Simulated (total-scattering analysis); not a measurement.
# Liquid Ni: g(r) and the number of neighbours

600 atoms of liquid Ni at 2120 K were simulated by classical molecular dynamics, EAM universal-3 functions (Foiles, Baskes and Daw, Phys. Rev. B 33, 7983 (1986)). The density is 9.64 g/cm³, the mean pressure 39.9 GPa. All curves are averages over 8.0 ps. How it was made: 600 atoms placed at random at 7.86 g/cm³, melted at 2330 K for 8 ps, cooled at 100 K/ps.

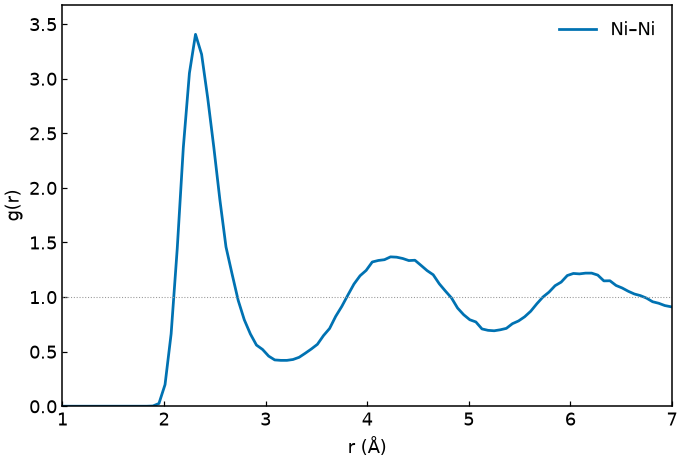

The Ni–Ni curve has its first peak at 2.31 Å and its first minimum at 3.20 Å. Counting up to there gives 13.22 Ni atoms around each Ni. g(r) doesn't fall to zero there (it stays at 0.42), so the count depends somewhat on where the shell is taken to end. At larger r the curves settle towards 1, since the order is only local.

Measured cost: 7.8 s on 1 thread of Arm Neoverse V2, shared host (LAMMPS, dynamics of 12629 steps in all, Ni, 600 atoms).
